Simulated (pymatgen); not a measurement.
# X-ray and neutron powder patterns of V₂CuO₆

V₂CuO₆ in the monoclinic space group C2/m, with a = 9.190 Å, b = 3.518 Å, c = 6.435 Å and β = 110.6° (computed by DFT). The two patterns below are simulations from the same structure, for Cu Kα radiation (1.5418 Å) and neutrons of 2.41 Å (without magnetic scattering). The axis Q = 4π sin θ/λ doesn’t depend on the wavelength, so lines of the same planes stand at the same place.

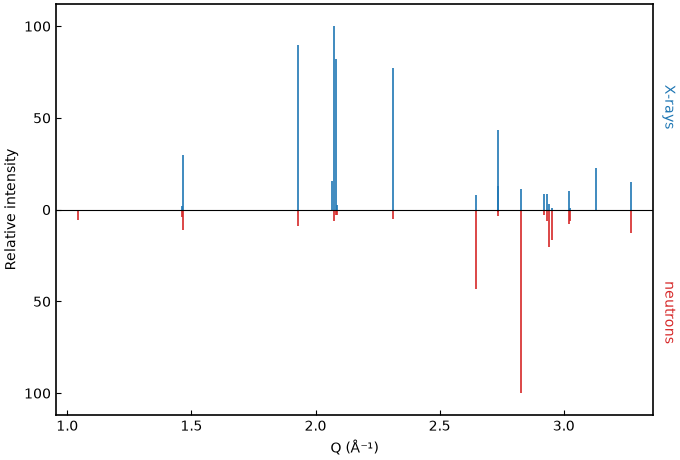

In the range that both cover, (201) (d = 3.031 Å) is the strongest line with X-rays and (310) (d = 2.222 Å) with neutrons. (310) goes from 11 % with X-rays to 100 % with neutrons. (201) goes from 100 % with X-rays to 6 % with neutrons. X-rays scatter from electrons, so Cu with 29 of them outweighs O with 8, and the atoms' scattering falls off towards high Q. Neutrons scatter from nuclei, without such a fall-off, and with scattering lengths that have nothing to do with the number of electrons: 7.7 fm for Cu, −0.4 fm for V and 5.8 fm for O. The negative sign of V means a phase opposite to that of the other nuclei. The X-ray pattern was computed with B factors of 0.9 to 1.2 Å², the neutron pattern with B factors of 0.6 to 1.0 Å². Both patterns are scaled to their strongest line in the range shown; lines under about 0.5 % are missing. The structure is taken as given: this run doesn't tell whether it is the form that the compound takes at room conditions.

Measured cost of the runs behind these results (pymatgen, V2CuO6), all on 1 thread of Arm Neoverse V2, shared host:

| run | wall time |
| --- | --- |
| X-ray powder pattern | 1.2 s |
| neutron powder pattern | 1.2 s |
